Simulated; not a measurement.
# Phonons of NbC (Niobocarbide, Fm-3m) against volume

Wanted: Grüneisen parameters and pressure coefficients of the modes of NbC (Niobocarbide, Fm-3m).

Main program and level: unnamed code; DFT PBEsol, scalar-relativistic, plane waves, PAW; PAW set soft_1.

### 1. Starting point

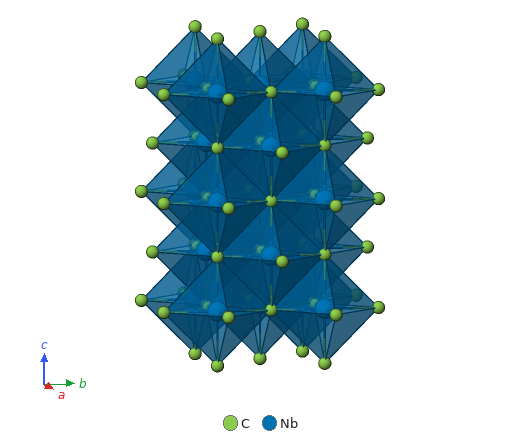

The starting structure, seen slightly off an axis (carbon green, niobium blue). 1×1×2 cells are drawn. This picture shows the conventional cell, with its axes. Some periodic images of atoms are drawn too.

### 2. Relaxation

Harmonic phonons are second derivatives at a point where the forces vanish, and they are wanted at zero stress, so atoms and cell are relaxed first.

input.yaml reads:

```yaml
crystal:
  lattice:
    - [0.0, 2.23455, 2.23455]
    - [2.23455, 0.0, 2.23455]
    - [2.23455, 2.23455, 0.0]
  atoms:
    - { symbol: C, position: [0.5, 0.5, 0.5] }
    - { symbol: Nb, position: [0.0, 0.0, 0.0] }
kpoints:
  mp_grid: { grid: [16, 16, 16] }
hamiltonian:
  xc: pbesol
  pseudopotentials: { kind: paw, paw: { folder: soft_1 }, xc_functional: pbe }
scf:
  occupations: { method: gaussian, width: 0.1 }
output:
  forces: true
  stress: true
  eigenvalues: true
relax:
  adjacent_minimum: "off"
  f_tol: 0.005
  max_steps: 80
  cell: { stress_tol: 0.05 }
```

On the command line:

```
dft run input.yaml --threads 4 --pin off --max-ram 10240MiB --backend cpu --events-out ev --progress --plain --runs-dir out
```

Numbers of over 12 decimals in the logs are rounded to 6 here.

The program printed:

```text
Engine: dft, x86_64-unknown-linux-gnu
Pseudopotentials: kind: paw
Pseudopotential: C, paw, valence charge 4, recommended cutoff 420 eV (normal), soft_1/C.paw
Pseudopotential: Nb, paw, valence charge 13, recommended cutoff 420 eV (normal), soft_1/Nb.paw
Functional definition: PBEsol
  exchange = pbesol_x
  correlation = pbesol_c
Crystal: 2 atoms, lattice volume = 22.315 Å³
Basis set: ecut = 420 eV, 411 PW (Γ), exchange–correlation on 48×48×48 points (8 copies of the dense FFT grid, shifted against one another)
Bands: 13, of which v1, the nominal top of the filled ones, is band 9 counted from 1 (8 counted from 0)
Symmetry: 48 space group operations
Space group: Fm-3m (ITA 225), of the structure as read, at distance tolerance 2.8e-5 Å
k-points: 145 of 4096
Non-local potential: C, projectors of the file, l = 0: 2, l = 1: 2, l = 2: 1
Non-local potential: Nb, projectors of the file, l = 0: 3, l = 1: 2, l = 2: 2, l = 3: 1
PAW form: soft (Blöchl's): semilocal exchange-correlation on the pseudo side does not see the compensation charge
PAW frozen core: C, regenerated for the run's functional, and the local potential with it (the file was generated under x = pbe(κ = 0.804, μ = 0.219515), c = pbe(β = 0.066725))
PAW frozen core: Nb, regenerated for the run's functional, and the local potential with it (the file was generated under x = pbe(κ = 0.804, μ = 0.219515), c = pbe(β = 0.066725))
PAW one-centre angular grid: C, 110 points (default); XC on 64 Gauss nodes
PAW one-centre angular grid: Nb, 590 points (default); XC on 64 Gauss nodes
Initial density: superposition of atomic densities (chi_scale 0.1, normalization cell, long waves kept (reshape's long-wave potential 0.00 eV rms))
Initial wavefunctions: pseudopotential atomic-orbital guess
Functional: x = pbesol(κ = 0.804, μ = 0.123457), c = pbesol(β = 0.046)
SCF iter   1: F=—  HF=-4745.556419 eV  |F-HF|=—  |Δ(HF+E_count)|=         —  Δρ=1.59e-1  dr2=8.34e0  ethr=3.10e-3  ⟨swp⟩=5.0  Hψ=9135  notcnv=0
preconditioner: auto → none  [metal: Δε(μ)=0.006 eV  Ē_g=10.626 eV  σ=0.100 eV  W_gap=0.04  n_scr=8 (ndim 8)  ℏωp=23.6 eV  f_vac=0.000  D(μ)=0.82/eV (n_scr^D=8)  sad-step TF]
SCF iter   2: F=—  HF=-4744.478769 eV  |F-HF|=—  |Δ(HF+E_count)|=    1.08e0  Δρ=1.13e-1  dr2=4.20e0  ethr=3.10e-3  ⟨swp⟩=2.1  Hψ=3697  notcnv=0  defer=53
SCF iter   3: F=—  HF=-4743.440599 eV  |F-HF|=—  |Δ(HF+E_count)|=    1.04e0  Δρ=1.99e-2  dr2=1.22e-1  ethr=3.10e-3  ⟨swp⟩=2.7  Hψ=3598  notcnv=0  defer=53
SCF iter   4: F=—  HF=-4743.414650 eV  |F-HF|=—  |Δ(HF+E_count)|=   2.59e-2  Δρ=1.23e-3  dr2=1.46e-4  ethr=7.16e-4  ⟨swp⟩=2.0  Hψ=3603  notcnv=0  defer=53
SCF iter   5: F=—  HF=-4743.414815 eV  |F-HF|=—  |Δ(HF+E_count)|=   1.65e-4  Δρ=2.43e-4  dr2=5.88e-6  ethr=8.59e-7  ⟨swp⟩=2.1  Hψ=2611  notcnv=0  defer=53
SCF iter   6: F=—  HF=-4743.414818 eV  |F-HF|=—  |Δ(HF+E_count)|=   2.20e-6  Δρ=1.73e-5  dr2=1.45e-8  ethr=5.88e-10  ⟨swp⟩=5.0  Hψ=8466  notcnv=0
SCF iter   7: F=-4743.414818 eV  HF=-4743.414818 eV  |F-HF|=1.55e-9  |Δ(HF+E_count)|=   1.99e-8  Δρ=2.65e-6  dr2=1.97e-9  ethr=8.52e-11  ⟨swp⟩=2.0  Hψ=5629  notcnv=0
SCF 1 converged in 7 iterations: F = -4743.414818 eV  dr2 = 1.97e-9
  greatest PAW one-centre occupation: 0.998 electrons in one spin orbital (limit 2), on the Nb atom at site 1 (counted from 0), in its partial waves of l = 0
relax step   1: F+E_penalty+E_count = -4743.41481757 eV  Δ(F+E_penalty+E_count) = +0.000e0 eV  max|allowed force component| = 5.292e-30 eV/Å  Δτ_max = 0.0000 Å  P = -4.033 GPa  Ω = 22.315 Å³  (7 SCF iters, dr2 threshold 1.00e-7 eV, accepted)
Crystal: 2 atoms, lattice volume = 21.881 Å³
Initial density: handed on by an earlier stage of this run
Initial wavefunctions: those handed on with the density
iter 1 solved again at ethr=3.89e-5 eV; its pass at ethr=3.10e-3 eV (dr2=6.61e-3 eV) is discarded
SCF iter   1: F=—  HF=-4743.419273 eV  |F-HF|=—  |Δ(HF+E_count)|=         —  Δρ=4.76e-3  dr2=6.28e-3  ethr=3.89e-5  ⟨swp⟩=1.0  Hψ=10819  notcnv=0
preconditioner: auto → none  [metal: Δε(μ)=0.051 eV  Ē_g=9.566 eV  σ=0.100 eV  W_gap=0.28  n_scr=8 (ndim 8)  ℏωp=23.8 eV  f_vac=0.000  D(μ)=0.70/eV (n_scr^D=0)]
SCF iter   2: F=—  HF=-4743.418077 eV  |F-HF|=—  |Δ(HF+E_count)|=   1.20e-3  Δρ=1.90e-3  dr2=1.06e-3  ethr=3.69e-5  ⟨swp⟩=1.2  Hψ=1948  notcnv=0
SCF iter   3: F=—  HF=-4743.417830 eV  |F-HF|=—  |Δ(HF+E_count)|=   2.46e-4  Δρ=2.57e-4  dr2=1.33e-5  ethr=6.23e-6  ⟨swp⟩=1.6  Hψ=2132  notcnv=0
SCF iter   4: F=—  HF=-4743.417828 eV  |F-HF|=—  |Δ(HF+E_count)|=   1.83e-6  Δρ=3.53e-5  dr2=1.40e-7  ethr=7.82e-8  ⟨swp⟩=2.1  Hψ=2346  notcnv=0
iter 5 did not close the SCF: its close was put off for the readings that it lacked (scf_convergence_deferred on its scf_iter line)
SCF iter   5: F=-4743.417829 eV  HF=-4743.417829 eV  |F-HF|=8.82e-10  |Δ(HF+E_count)|=   4.78e-8  Δρ=5.89e-6  dr2=3.50e-9  ethr=8.24e-10  ⟨swp⟩=2.4  Hψ=2861  notcnv=0
SCF iter   6: F=-4743.417829 eV  HF=-4743.417829 eV  |F-HF|=1.36e-10  |Δ(HF+E_count)|=  7.27e-10  Δρ=7.76e-7  dr2=1.64e-10  ethr=2.06e-11  ⟨swp⟩=1.7  Hψ=5189  notcnv=0
SCF 2 converged in 6 iterations: F = -4743.417829 eV  dr2 = 1.64e-10
relax step   2: F+E_penalty+E_count = -4743.41782854 eV  Δ(F+E_penalty+E_count) = -3.011e-3 eV  max|allowed force component| = 1.078e-29 eV/Å  Δτ_max = 0.0000 Å  P = +2.199 GPa  Ω = 21.881 Å³  energy of the carried Pulay correction = +3.844e-4 eV  (6 SCF iters, dr2 threshold 2.00e-7 eV, accepted)
Crystal: 2 atoms, lattice volume = 22.032 Å³
iter 1 solved again at ethr=4.86e-6 eV; its pass at ethr=3.10e-3 eV (dr2=8.26e-4 eV) is discarded
SCF iter   1: F=—  HF=-4743.418888 eV  |F-HF|=—  |Δ(HF+E_count)|=         —  Δρ=1.68e-3  dr2=7.94e-4  ethr=4.86e-6  ⟨swp⟩=1.0  Hψ=10358  notcnv=0
preconditioner: auto → none  [metal: Δε(μ)=0.090 eV  Ē_g=9.484 eV  σ=0.100 eV  W_gap=0.48  n_scr=8 (ndim 8)  ℏωp=23.7 eV  f_vac=0.000  D(μ)=0.72/eV (n_scr^D=0)]
SCF iter   2: F=—  HF=-4743.418737 eV  |F-HF|=—  |Δ(HF+E_count)|=   1.51e-4  Δρ=6.73e-4  dr2=1.34e-4  ethr=4.67e-6  ⟨swp⟩=1.2  Hψ=1950  notcnv=0
SCF iter   3: F=—  HF=-4743.418705 eV  |F-HF|=—  |Δ(HF+E_count)|=   3.18e-5  Δρ=9.05e-5  dr2=1.65e-6  ethr=7.88e-7  ⟨swp⟩=1.6  Hψ=2155  notcnv=0
iter 4 did not close the SCF: its close was put off for the readings that it lacked (scf_convergence_deferred on its scf_iter line)
SCF iter   4: F=-4743.418705 eV  HF=-4743.418705 eV  |F-HF|=8.67e-10  |Δ(HF+E_count)|=   3.24e-7  Δρ=1.25e-5  dr2=1.75e-8  ethr=9.70e-9  ⟨swp⟩=2.1  Hψ=2364  notcnv=0
iter 5 did not close the SCF: its close was put off for the readings that it lacked (scf_convergence_deferred on its scf_iter line)
SCF iter   5: F=-4743.418705 eV  HF=-4743.418705 eV  |F-HF|=7.91e-11  |Δ(HF+E_count)|=   6.28e-9  Δρ=2.00e-6  dr2=3.89e-10  ethr=1.03e-10  ⟨swp⟩=2.3  Hψ=2805  notcnv=0
SCF iter   6: F=-4743.418705 eV  HF=-4743.418705 eV  |F-HF|=1.82e-11  |Δ(HF+E_count)|=  9.91e-11  Δρ=2.80e-7  dr2=2.19e-11  ethr=2.29e-12  ⟨swp⟩=1.0  Hψ=4947  notcnv=0
SCF 3 converged in 6 iterations: F = -4743.418705 eV  dr2 = 2.19e-11
relax step   3: F+E_penalty+E_count = -4743.41870474 eV  Δ(F+E_penalty+E_count) = -8.762e-4 eV  max|allowed force component| = 2.367e-30 eV/Å  Δτ_max = 0.0000 Å  P = -0.044 GPa  Ω = 22.032 Å³  energy of the carried Pulay correction = +2.496e-4 eV  (6 SCF iters, dr2 threshold 2.00e-7 eV, accepted)
[...]
relax step   4: F+E_penalty+E_count = -4743.41846501 eV  Δ(F+E_penalty+E_count) = +2.397e-4 eV  max|allowed force component| = 2.334e-30 eV/Å  Δτ_max = 0.0000 Å  P = -0.059 GPa  Ω = 22.032 Å³  stress off target by 5.93e-2 GPa  SCF on the basis re-selected at this cell (its energy is not comparable with the rows above)  (8 SCF iters)
[...]
relax step   5: F+E_penalty+E_count = -4743.41846938 eV  Δ(F+E_penalty+E_count) = -4.370e-6 eV  max|allowed force component| = 2.630e-30 eV/Å  Δτ_max = 0.0000 Å  P = -0.001 GPa  Ω = 22.028 Å³  energy of the carried Pulay correction = +3.617e-6 eV  (7 SCF iters, dr2 threshold 8.78e-9 eV, accepted)
iter 1 solved again at ethr=2.90e-8 eV; its pass at ethr=3.10e-3 eV (dr2=4.93e-6 eV) is discarded
SCF iter   1: F=—  HF=-4743.418460 eV  |F-HF|=—  |Δ(HF+E_count)|=         —  Δρ=1.54e-6  dr2=2.07e-10  ethr=2.90e-8  ⟨swp⟩=3.1  Hψ=14954  notcnv=0
eigensolver tolerance schedule: the retry pair's looser diagonalisation over-reported the residual by 23798.99 of it (diagonalisation noise at 0.29 of the residual, at the tolerance the schedule requests for it); recorded, not acted on — ethr = c·dr2/N_el stays at c = 1.0e-1
preconditioner: auto → none  [metal: Δε(μ)=0.082 eV  Ē_g=9.491 eV  σ=0.100 eV  W_gap=0.44  n_scr=8 (ndim 8)  ℏωp=23.7 eV  f_vac=0.000  D(μ)=0.71/eV (n_scr^D=0)]
SCF iter   2: F=—  HF=-4743.418460 eV  |F-HF|=—  |Δ(HF+E_count)|=   4.51e-7  Δρ=7.52e-7  dr2=4.19e-11  ethr=1.22e-12  ⟨swp⟩=3.0  Hψ=3941  notcnv=0
iter 3 did not close the SCF: its close was put off for the readings that it lacked (scf_convergence_deferred on its scf_iter line)
SCF iter   3: F=-4743.418460 eV  HF=-4743.418460 eV  |F-HF|=5.46e-12  |Δ(HF+E_count)|=  6.37e-12  Δρ=4.29e-7  dr2=1.04e-11  ethr=1.00e-12  ⟨swp⟩=1.0  Hψ=1885  notcnv=0
iter 4 did not close the SCF: its close was put off for the readings that it lacked (scf_convergence_deferred on its scf_iter line)
SCF iter   4: F=-4743.418460 eV  HF=-4743.418460 eV  |F-HF|=9.09e-13  |Δ(HF+E_count)|=  8.19e-12  Δρ=3.17e-8  dr2=2.59e-13  ethr=1.00e-12  ⟨swp⟩=1.0  Hψ=1885  notcnv=0
iter 5 did not close the SCF: its close was put off for the readings that it lacked (scf_convergence_deferred on its scf_iter line)
SCF iter   5: F=-4743.418460 eV  HF=-4743.418460 eV  |F-HF|=1.82e-12  |Δ(HF+E_count)|=    0.00e0  Δρ=1.15e-8  dr2=2.73e-14  ethr=1.00e-12  ⟨swp⟩=1.0  Hψ=1885  notcnv=0
iter 6 did not close the SCF: its close was put off for the readings that it lacked (scf_convergence_deferred on its scf_iter line)
SCF iter   6: F=-4743.418460 eV  HF=-4743.418460 eV  |F-HF|=0.00e0  |Δ(HF+E_count)|=    0.00e0  Δρ=4.52e-9  dr2=5.44e-15  ethr=1.00e-12  ⟨swp⟩=1.0  Hψ=1885  notcnv=0
SCF iter   7: F=-4743.418460 eV  HF=-4743.418460 eV  |F-HF|=9.09e-13  |Δ(HF+E_count)|=    0.00e0  Δρ=1.62e-9  dr2=6.66e-16  ethr=1.00e-12  ⟨swp⟩=2.0  Hψ=4908  notcnv=0
SCF 6 converged in 7 iterations: F = -4743.418460 eV  dr2 = 6.66e-16
relax step   6: F+E_penalty+E_count = -4743.41845952 eV  Δ(F+E_penalty+E_count) = +9.856e-6 eV  max|allowed force component| = 1.528e-30 eV/Å  Δτ_max = 0.0000 Å  P = -0.001 GPa  Ω = 22.028 Å³  stress off target by 7.86e-4 GPa  SCF on the basis re-selected at this cell (its energy is not comparable with the rows above)  (7 SCF iters)
basis re-selected at this cell: Δ(F+E_penalty+E_count) = +9.856e-6 eV, ΔP = -0.000 GPa vs the last step (what re-selecting the basis moved, of the pressure what is left beyond the Pulay correction that the steps carried, after the strain that the cell walked since its last selection, with what the two solves' SCF thresholds leave and, on support functions, any second-order correction that the steps lacked; it is no m [...]
SCF converged after 7 iterations
Free energy (F): -4743.418460 eV
Harris-Foulkes:  -4743.418460 eV  (|F-HF|=9.09e-13)
Internal energy: -4743.414888 eV  (E = F + TS)
E sigma→0 (E₀):  -4743.416674 eV
Entropy (-TS):   -0.003572 eV (-1.786 meV/atom)
Fermi energy:    18.948956 eV
--- Per-component energies (eV) ---
  E_band       = -29.351197
  E_kinetic    = 460.959988
  E_local      = -641.021764  (includes V_loc(G=0)·N_el)
  E_nonlocal   = 117.318100
  E_hartree    = 209.427482
  E_xc         = -213.169449
  E_vxc        = -260.311383  (∫ρ·V_xc dr)
  E_paw        = -3121.394169  (= ΣΔE_a)
  E_vpaw       = -125.151146  (= ΣTr[D̂ρ^β])
  E_aug_tail   = 0.000047  (compensation charges beyond the density's cutoff)
  E_ewald      = -1555.744932
  E_core_change = 0.209810  (= ΣΔE_core)
  E_smearing   = -0.003572  (= −TS)
  E_closure    = 0.000000  (closes the sum)
  Σ components = -4743.418460   (vs F -4743.418460, Δ=0.00e0)
--- Forces (eV/Å), atoms counted from 1 ---
  atom   1  C      0.00000000    -0.00000000     0.00000000
  atom   2  Nb    -0.00000000    -0.00000000    -0.00000000
  max |Σ_I F_I| component: 3.12e-30 eV/Å
--- Stress (GPa, compression-positive) ---
       -0.000786      -0.000000      -0.000000
       -0.000000      -0.000786      -0.000000
       -0.000000      -0.000000      -0.000786
  P = ⅓ Tr σ = -0.0008 GPa (-0.008 kbar)
--- Band table (eV; the first three rows and the last of 145) ---
  k-point 0: bands = [... 5 lower, 17.6153, 17.6153, 17.6153, 18.7608, 18.7608, 18.7608, 19.3318, 19.3318]
  k-point 1: bands = [... 5 lower, 17.1538, 17.4543, 17.4543, 18.1571, 18.1571, 19.0257, 20.2970, 20.2970]
  k-point 2: bands = [... 5 lower, 16.2632, 16.6659, 16.6659, 18.2244, 18.2244, 19.4035, 21.6083, 21.6083]
  k-point 144: bands = [... 5 lower, 14.2751, 14.5423, 14.5423, 20.5386, 20.5386, 22.3022, 24.2738, 24.5410]
--- Relaxed structure (4 steps of the walk, 4 accepted, 2 SCFs on fresh bases) ---
  F+E_penalty+E_count = -4743.41845952 eV   max|allowed force component| = 1.528e-30 eV/Å   (the final SCF, on the basis selected at the relaxed cell)
  cell:  # Å, volume = 22.0283 Å³
    - [0, 2.224933, 2.224933]
    - [2.224933, 0, 2.224933]
    - [2.224933, 2.224933, 0]
  atoms:
    - { symbol: C, position: [0.5, 0.5, 0.5] }
    - { symbol: Nb, position: [0, 0, 0] }
```

Elapsed: 4.3 s, on 4 threads of AMD EPYC 7B13 (Zen 3), shared host; peak memory 0.41 GiB.

Step by step:

```
step  energy less that of the first step (eV)  largest force component (eV/Å)  pressure (GPa)  volume (Å³)
   1                                   0.0000                          0.0000           -4.03        22.32
   2                                  -0.0030                          0.0000            2.20        21.88
   3                                  -0.0039                          0.0000           -0.04        22.03
  4*                                  -0.0036                          0.0000           -0.06        22.03
   5                                  -0.0037                          0.0000            0.00        22.03
  6*                                  -0.0036                          0.0000            0.00        22.03
```

Relaxation steps marked * repeat the geometry before them on a plane-wave basis chosen anew for their cell, so energy and pressure can jump there.

Forces are held to the 48 operations that the run works with; a distortion that breaks them can't arise in this run.

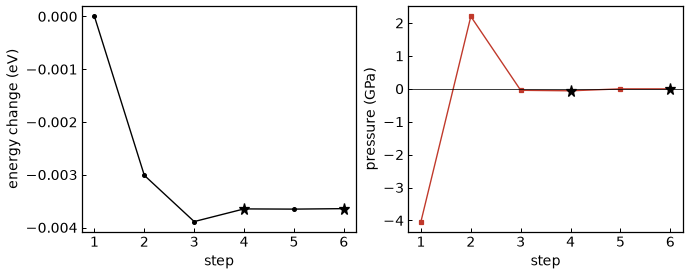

Energy and pressure along the relaxation. Stars mark steps on a basis chosen anew.

```
conventional cell, symmetrised  before  after  change
                         a (Å)   4.469  4.450  -0.4 %
                         b (Å)   4.469  4.450  -0.4 %
                         c (Å)   4.469  4.450  -0.4 %
              volume (Å³/atom)   11.16  11.01  -1.3 %
```

The relaxed structure:

```xyz
2
Lattice="0.0000 2.2249 2.2249 2.2249 0.0000 2.2249 2.2249 2.2249 0.0000" Properties=species:S:1:pos:R:3 pbc="T T T"
C     2.2249    2.2249    2.2249
Nb    0.0000    0.0000    0.0000
```

Numbers from this step:

| Item | Value |
| --- | --- |
| pressure | -7.86e-4 GPa |
| volume per atom | 11.01 Å³ |
| gap on the k-mesh | 0 eV |

In this step the volume went from 11.16 to 11.01 Å³/atom.

### 3. Tight relaxation

Phonons need small forces and stress, so the relaxation is finished with tight tolerances on 16×16×16 k points.

input.yaml, the sections that differ from step 2:

```yaml
crystal:
  lattice:
    - [0.0, 2.2249334338, 2.2249334338]
    - [2.2249334338, 0.0, 2.2249334338]
    - [2.2249334338, 2.2249334338, 0.0]
  atoms:
    - { symbol: C, position: [0.5, 0.5, 0.5] }
    - { symbol: Nb, position: [0.0, 0.0, 0.0] }
scf:
  occupations: { method: methfessel_paxton, width: 0.2 }
relax:
  adjacent_minimum: "off"
  f_tol: 0.001
  max_steps: 60
  cell: { stress_tol: 0.01 }
# kpoints, hamiltonian, output: as in step 2
```

The program printed:

```text
[...]
Crystal: 2 atoms, lattice volume = 22.028 Å³
Basis set: ecut = 420 eV, 411 PW (Γ), exchange–correlation on 48×48×48 points (8 copies of the dense FFT grid, shifted against one another)
Bands: 13, of which v1, the nominal top of the filled ones, is band 9 counted from 1 (8 counted from 0)
Symmetry: 48 space group operations
[...]
k-points: 145 of 4096
[...]
k-point 144: bands = [... 5 lower, 14.2763, 14.5435, 14.5435, 20.5402, 20.5402, 22.3040, 24.2757, 24.5431, ... 4 higher]
--- Relaxed structure (2 steps of the walk, 2 accepted, 1 SCFs on fresh bases) ---
[...]
cell:  # Å, volume = 22.0268 Å³
    - [0, 2.224882, 2.224882]
    - [2.224882, 0, 2.224882]
    - [2.224882, 2.224882, 0]
  atoms:
    - { symbol: C, position: [0.5, 0.5, 0.5] }
    - { symbol: Nb, position: [0, 0, 0] }
[key lines of the parts left out:]
SCF converged after 5 iterations
Free energy (F): -4743.416643 eV
Fermi energy:    18.956885 eV
P = ⅓ Tr σ = 0.0073 GPa (0.073 kbar)
```

It took 2.4 s on 4 threads; peak memory 0.42 GiB; 8.1 s of CPU time.

Little changed from the start: no atom moved by 0.005 Å and no cell edge by 0.1 %.

This step gave:

```yaml
pressure: 0.007291 GPa
```

The forces vanish by symmetry and the pressure is 0.007 GPa, within the tolerances set. The cell now holds 11.01 Å³/atom.

(Part 1 of 2 ends here.)

[Logs are printed without paths, hosts, clocks, repeated set-up lines and the standing remarks that a program may print on its own settings, such as how far it seeks lower states.]

[Hosts, paths, dates, database ids (printed as entryN), source tags and the programs' standing remarks are cut or masked in the printed files.]
